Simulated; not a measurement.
# Single-point calculation of Mn₂As

Mn₂As (P4/nmm, 6 atoms in the cell), computed with DFT PBEsol, scalar-relativistic, plane waves, PAW, no spin polarisation.

The structure derives from an entry of the Crystallography Open Database. It belongs to a series of runs on one base structure; here: volume nm: 1.1 V/V0. Figures and captions count atoms from 1; the log counts them from 0 in places.

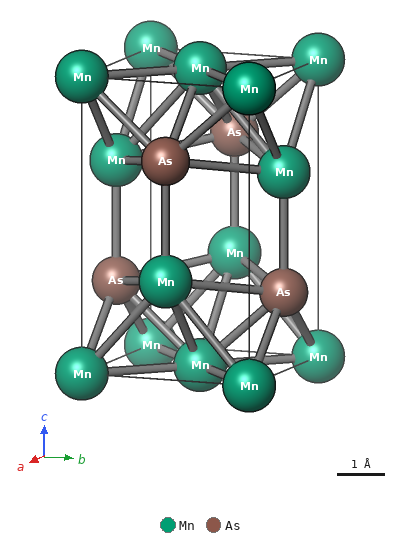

Figure 1. The structure as given in the input (ball-and-stick view of the cell of the calculation, seen slightly off an axis). Near neighbours in the crystal (not all of them lie inside the picture): Mn has 4 As at 2.59 Å and 8 Mn at 2.75 to 2.89 Å; Mn has 5 As at 2.62 to 2.78 Å and 4 Mn at 2.89 Å; As has 9 Mn at 2.59 to 2.78 Å.

The input
```yaml
crystal:
  lattice:
    - [3.8906637552, 0.0, 0.0]
    - [0.0, 3.8906637552, 0.0]
    - [0.0, 0.0, 6.4806545648]
  atoms:
    - { symbol: Mn, position: [0.0, 0.0, 0.0] }
    - { symbol: Mn, position: [0.5, 0.5, 0.0] }
    - { symbol: Mn, position: [0.5, 0.0, 0.67] }
    - { symbol: Mn, position: [0.0, 0.5, 0.33] }
    - { symbol: As, position: [0.5, 0.0, 0.265] }
    - { symbol: As, position: [0.0, 0.5, 0.735] }
basis:
  ecutwfc: 420
kpoints:
  mp_grid: { grid: [10, 10, 6] }
hamiltonian:
  xc: pbesol
scf:
  occupations: { method: gaussian, width: 0.1 }
  lower_state_search: "off"
output:
  forces: true
  stress: true
  eigenvalues: true
  write_density: true
  write_potential: true
  elf: true
  volumetric_format: npy
```

Hardware: 1 thread of Arm Neoverse V2, 24 GiB of memory available, shared host.

Command:
```bash
dft run input.yaml --threads 1 --pin off --max-ram 2560MiB --backend cpu --events-out ev --progress --plain --runs-dir out
```

Log
```
Engine: dft, aarch64-unknown-linux-gnu
Pseudopotentials: kind: paw
Pseudopotential: Mn, paw, valence charge 15, recommended cutoff 420 eV (normal), Mn.paw
Pseudopotential: As, paw, valence charge 15, recommended cutoff 420 eV (normal), As.paw
Functional definition: PBEsol
  exchange = pbesol_x
  correlation = pbesol_c
Crystal: 6 atoms, lattice volume = 98.099 Å³
Basis set: ecut = 420 eV, 1925 PW (Γ), exchange–correlation on 54×54×90 points (8 copies of the dense FFT grid, shifted against one another)
Bands: 54, of which v1, the nominal top of the filled ones, is band 45 counted from 1 (44 counted from 0)
Symmetry: 16 space group operations
Space group: P4/nmm (ITA 129), of the structure as read, at distance tolerance 4.6e-5 Å
k-points: 84 of 600
Non-local potential: Mn, projectors of the file, l = 0: 3, l = 1: 2, l = 2: 3, l = 3: 1
Non-local potential: As, projectors of the file, l = 0: 2, l = 1: 2, l = 2: 3, l = 3: 1
PAW form: soft (Blöchl's): semilocal exchange-correlation on the pseudo side does not see the compensation charge
PAW frozen core: Mn, regenerated for the run's functional, and the local potential with it (the file was generated under x = pbe(κ = 0.804, μ = 0.2195149727645171), c = pbe(β = 0.06672455060314922))
PAW frozen core: As, regenerated for the run's functional, and the local potential with it (the file was generated under x = pbe(κ = 0.804, μ = 0.2195149727645171), c = pbe(β = 0.06672455060314922))
PAW one-centre angular grid: Mn, 590 points (default); XC on 64 Gauss nodes
PAW one-centre angular grid: As, 590 points (default); XC on 64 Gauss nodes
Initial density: superposition of atomic densities (neutral atoms: chi_scale 0, normalization atom), corrected by the library's trained network
Initial wavefunctions: pseudopotential atomic-orbital guess
Functional: x = pbesol(κ = 0.804, μ = 0.12345679012345678), c = pbesol(β = 0.046)
SCF iter   1: F=—  HF=-25097.656288 eV  |F-HF|=—  |Δ(HF+E_count)|=         —  Δρ=1.71e-2  dr2=3.09e-1  ethr=1.77e-3  ⟨swp⟩=5.4  Hψ=13936  notcnv=0
preconditioner: auto → Kerker (q_TF=auto, 2.689 Å⁻¹)  [metal: Δε(μ)=0.002 eV  Ē_g=3.925 eV  σ=0.100 eV  W_gap=0.01  n_scr=36 (ndim 8)  ℏωp=23.1 eV  f_vac=0.000  D(μ)=11.71/eV (n_scr^D=168)]
SCF iter   2: F=—  HF=-25097.634380 eV  |F-HF|=—  |Δ(HF+E_count)|=   2.19e-2  Δρ=6.94e-3  dr2=7.28e-2  ethr=3.43e-4  ⟨swp⟩=2.0  Hψ=5839  notcnv=0  defer=85
SCF iter   3: F=—  HF=-25097.632429 eV  |F-HF|=—  |Δ(HF+E_count)|=   1.95e-3  Δρ=2.03e-3  dr2=7.14e-3  ethr=8.09e-5  ⟨swp⟩=1.0  Hψ=4451  notcnv=0  defer=85
SCF iter   4: F=—  HF=-25097.632331 eV  |F-HF|=—  |Δ(HF+E_count)|=   9.75e-5  Δρ=4.35e-4  dr2=1.97e-4  ethr=7.93e-6  ⟨swp⟩=1.0  Hψ=4452  notcnv=0  defer=85
SCF iter   5: F=—  HF=-25097.632331 eV  |F-HF|=—  |Δ(HF+E_count)|=   2.48e-7  Δρ=1.77e-4  dr2=2.73e-5  ethr=2.18e-7  ⟨swp⟩=2.3  Hψ=7379  notcnv=0  defer=85
SCF iter   6: F=—  HF=-25097.632342 eV  |F-HF|=—  |Δ(HF+E_count)|=   1.10e-5  Δρ=6.28e-5  dr2=3.18e-6  ethr=3.03e-8  ⟨swp⟩=2.0  Hψ=6752  notcnv=0  defer=85
SCF iter   7: F=—  HF=-25097.632343 eV  |F-HF|=—  |Δ(HF+E_count)|=   2.98e-7  Δρ=6.06e-5  dr2=1.58e-6  ethr=3.54e-9  ⟨swp⟩=2.0  Hψ=7630  notcnv=0  defer=85
SCF iter   8: F=—  HF=-25097.632342 eV  |F-HF|=—  |Δ(HF+E_count)|=   3.30e-7  Δρ=9.55e-6  dr2=1.02e-7  ethr=1.75e-9  ⟨swp⟩=2.5  Hψ=8009  notcnv=0  defer=85
SCF iter   9: F=-25097.632342 eV  HF=-25097.632342 eV  |F-HF|=5.55e-9  |Δ(HF+E_count)|=   2.52e-8  Δρ=2.94e-6  dr2=8.93e-9  ethr=1.11e-10  ⟨swp⟩=10.4  Hψ=28660  notcnv=0
SCF 1 converged in 9 iterations: F = -25097.632342 eV  dr2 = 8.93e-9
  greatest PAW one-centre occupation: 1.000 electrons in one spin orbital (limit 2), on the Mn atom at site 1 (counted from 0), in its partial waves of l = 0
SCF converged after 9 iterations
Free energy (F): -25097.632342 eV
Harris-Foulkes:  -25097.632342 eV  (|F-HF|=5.55e-9)
Internal energy: -25097.572906 eV  (E = F + TS)
E sigma→0 (E₀):  -25097.602624 eV
Entropy (-TS):   -0.059436 eV (-9.906 meV/atom)
Fermi energy:    13.080193 eV
--- Per-component energies (eV) ---
  E_band       = -1427.787193
  E_kinetic    = 1417.701404
  E_local      = -11227.652241  (includes V_loc(G=0)·N_el)
  E_nonlocal   = -358.634740
  E_hartree    = 5106.190160
  E_xc         = -600.444292
  E_vxc        = -728.032414  (∫ρ·V_xc dr)
  E_paw        = -8674.302590  (= ΣΔE_a)
  E_vpaw       = -743.551131  (= ΣTr[D̂ρ^β])
  E_aug_tail   = -0.000025  (compensation charges beyond the density's cutoff)
  E_ewald      = -10763.042040
  E_core_change = 2.611459  (= ΣΔE_core)
  E_smearing   = -0.059436  (= −TS)
  E_closure    = -0.000000  (closes the sum)
  Σ components = -25097.632342   (vs F -25097.632342, Δ=0.00e0)
--- Forces (eV/Å), atoms counted from 1 ---
  atom   1  Mn     0.00000000     0.00000000     0.00000000
  atom   2  Mn     0.00000000     0.00000000    -0.00000000
  atom   3  Mn     0.00000000     0.00000000     0.86714338
  atom   4  Mn     0.00000000     0.00000000    -0.86714338
  atom   5  As     0.00000000     0.00000000    -0.23229176
  atom   6  As     0.00000000     0.00000000     0.23229176
  max |Σ_I F_I| component: 2.78e-17 eV/Å
--- Stress (GPa, compression-positive) ---
      -32.985417       0.000000       0.000000
        0.000000     -32.985417       0.000000
        0.000000       0.000000     -40.127970
  P = ⅓ Tr σ = -35.3663 GPa (-353.663 kbar)
--- Band table (eV; the first three rows and the last of 84) ---
  k-point 0: bands = ["-65.7421", "-65.7131", "-65.6238", "-65.6235", "-34.6756", "-34.6602", "-34.6602", "-34.6312", "-34.5505", "-34.5321", "-34.5321", "-34.5307", "-34.4983", "-34.4983", "-34.4923", "-34.4923", "-22.8206", "-22.8197", "-22.8190", "-22.8186", "-22.7998", "-22.7998", "-22.7996", "-22.7996", "-22.7926", "-22.7924", "0.7004", "1.8434", "7.3252", "9.6499", "9.8936", "9.8936", "10.9853", "10.9853", "11.0324", "11.0511", "11.1834", "11.4828", "12.1325", "12.1325", "12.2034", "12.5657", "12.7323", "12.9265", "13.3494", "13.3494", "13.3902", "13.3902", "13.4868", "13.6885", "14.1792", "14.3361", "14.6626", "15.0952"]
  k-point 1: bands = ["-65.7421", "-65.7131", "-65.6240", "-65.6233", "-34.6757", "-34.6602", "-34.6602", "-34.6312", "-34.5494", "-34.5322", "-34.5322", "-34.5317", "-34.4979", "-34.4979", "-34.4926", "-34.4926", "-22.8206", "-22.8197", "-22.8189", "-22.8187", "-22.8000", "-22.8000", "-22.7995", "-22.7995", "-22.7926", "-22.7924", "0.7641", "1.7497", "7.4341", "9.4135", "9.8990", "9.8990", "10.9911", "10.9911", "11.0372", "11.1090", "11.1752", "11.7086", "12.0951", "12.1276", "12.1276", "12.5150", "12.7783", "12.8788", "13.0576", "13.0576", "13.5296", "13.6884", "13.7139", "13.7139", "14.2305", "14.3361", "14.9033", "15.0574"]
  k-point 2: bands = ["-65.7421", "-65.7131", "-65.6242", "-65.6231", "-34.6758", "-34.6602", "-34.6602", "-34.6312", "-34.5467", "-34.5342", "-34.5325", "-34.5325", "-34.4968", "-34.4968", "-34.4935", "-34.4935", "-22.8205", "-22.8198", "-22.8189", "-22.8187", "-22.8001", "-22.8001", "-22.7994", "-22.7994", "-22.7926", "-22.7923", "0.9453", "1.5103", "7.7412", "8.8689", "9.9101", "9.9101", "10.9986", "10.9986", "11.0471", "11.2733", "11.4135", "11.8423", "11.9346", "12.1556", "12.1556", "12.4459", "12.7690", "12.7690", "12.7749", "12.8376", "13.6034", "13.6880", "14.0990", "14.0990", "14.2224", "14.3361", "14.9066", "14.9066"]
  k-point 83: bands = ["-65.7272", "-65.7272", "-65.6237", "-65.6237", "-34.6820", "-34.6820", "-34.6532", "-34.6532", "-34.5395", "-34.5395", "-34.5151", "-34.5151", "-34.4984", "-34.4984", "-34.4965", "-34.4965", "-22.8195", "-22.8195", "-22.8175", "-22.8175", "-22.8002", "-22.8002", "-22.8001", "-22.8001", "-22.7913", "-22.7913", "2.2762", "2.2762", "8.1503", "8.1503", "9.0023", "9.0023", "9.5704", "9.5704", "10.9931", "10.9931", "11.5996", "11.5996", "11.8290", "11.8290", "12.7856", "12.7856", "12.8055", "12.8055", "12.8687", "12.8687", "13.4614", "13.4614", "13.4768", "13.4768", "13.5694", "13.5694", "14.4230", "14.4230"]
```

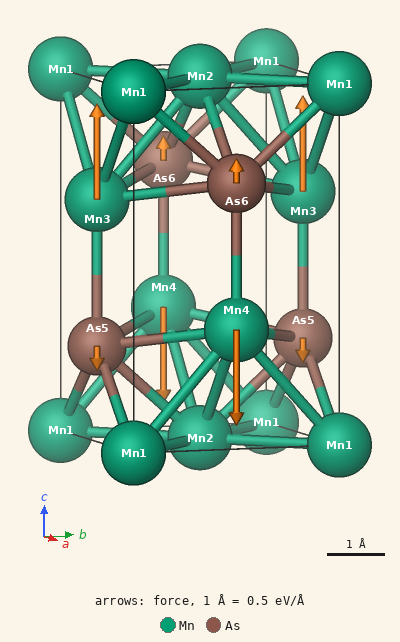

Figure 2. Forces on the atoms as orange arrows (ball-and-stick view of the cell of the calculation, seen slightly off an axis; atoms are numbered from 1 in the order of the input). The largest act on Mn3, Mn4 (0.87 eV/Å). The geometry is not a stationary point of this energy.

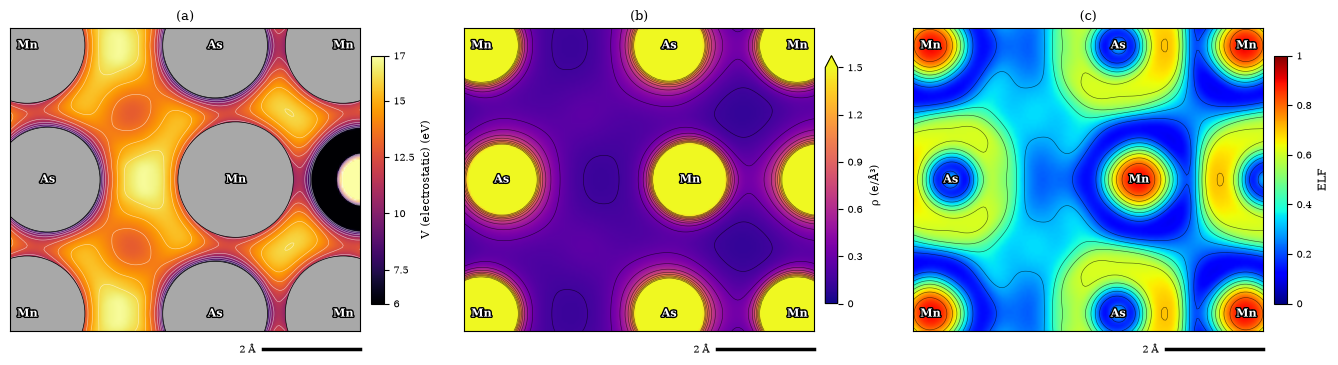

Figure 3. (a) electrostatic potential (local pseudopotential plus Hartree) felt by an electron; (b) valence pseudo-density; (c) ELF on the (110) plane of the conventional cell. Grey discs, where drawn, cover atomic cores. The section cuts through Mn and As sites. Mn–As (2.62 Å): ρ at the midpoint is about 0.35 e/Å³; the ELF is about 0.50 at the midpoint; a polar contact without a shared pair, in a metal. Mn–As (2.78 Å): the density is about 0.25 e/Å³ at the midpoint; the ELF is about 0.40 at the midpoint (a polar contact without a shared pair, in a metal). Away from the nuclei the density in this plane falls to 0.11 e/Å³ at its lowest. The strong features right at Mn lie inside the PAW spheres (semicore, d or f shells) and say nothing about bonding. Outside the cores the potential energy rises away from the atoms and is highest about 1.9 Å from the nearest atoms; outside the discs it spans about 10 eV, and its zero is arbitrary. In a PAW calculation such maps are meaningful between the atoms, not at the nuclei.

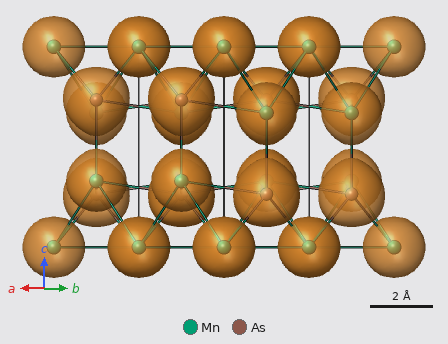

Figure 4. Isosurface of the valence charge density (pseudo) at 0.4 e/Å³ (orange), seen along [110]. Sticks mark near contacts. The outline is the cell set on symmetry axes. At this value the density breaks into separate islands; it holds about 85 % of the electrons treated as valence (semicore included). It is pinched off along the Mn–As (2.59 Å), Mn–Mn (2.75 Å), Mn–As (2.78 Å) and Mn–Mn (2.89 Å) contacts. On the grid the lowest density along these lines, outside the cores, is 0.33 e/Å³ (Mn–As, 2.59 Å), 0.25 e/Å³ (Mn–Mn, 2.75 Å), 0.24 e/Å³ (Mn–As, 2.78 Å) and 0.21 e/Å³ (Mn–Mn, 2.89 Å).

Summary

| quantity | value |
| --- | --- |
| outcome | converged |
| space group (tolerance 0.01 Å) | P4/nmm (129) |
| electrons treated | 90 |
| free energy | −25097.6323 eV |
| Fermi energy | 13.080 eV |
| gap on the k-point mesh | none (metallic) |
| pressure | −35.37 GPa |
| largest force (length of the vector) | 0.867 eV/Å |
| wall time | 30 s |
| peak memory | 0.56 GiB |

Remarks

The run has no spin polarisation, so a magnetic state may lie lower. The cell is under a tension of 35 GPa at this level, so it is not at its equilibrium volume.
